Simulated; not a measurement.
# The crystal structure of ZnCd₃S₄

ZnCd₃S₄ (space group P4̄3m, No. 215), a = 5.754 Å. The picture shows the structure after relaxing cell and atoms with r²SCAN.

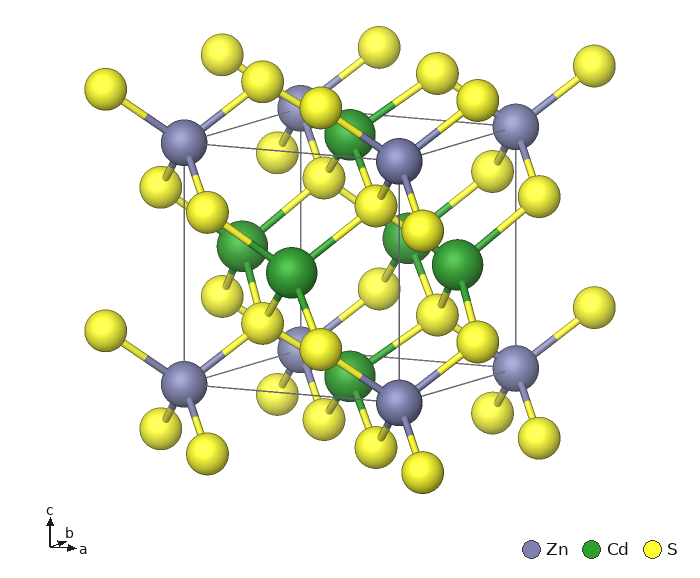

The frame is the conventional cell. Atoms beyond the cell are drawn where they complete the neighbours of those inside.

Each Zn has four S neighbours, 2.36 Å away, at the corners of a regular tetrahedron. Around each Cd lie four S, at the corners of a tetrahedron, 2.54 Å away. No two ZnS₄ tetrahedra have an atom in common. The CdS₄ tetrahedra share corners with one another. Each S is bound to three Cd and one Zn. The bonds link all atoms into one three-dimensional net.

With 1 formula unit in a cell of 190.5 Å³ the density is 4.63 g/cm³. The run says nothing on whether this crystal structure is the stable one.

Cost of the run (cell relaxation, r2SCAN, ZnCd3S4, 8 atoms, k-mesh 5×5×5, cutoff 500 eV): 17 s of wall time on 4 threads of Arm Neoverse V1, shared host.
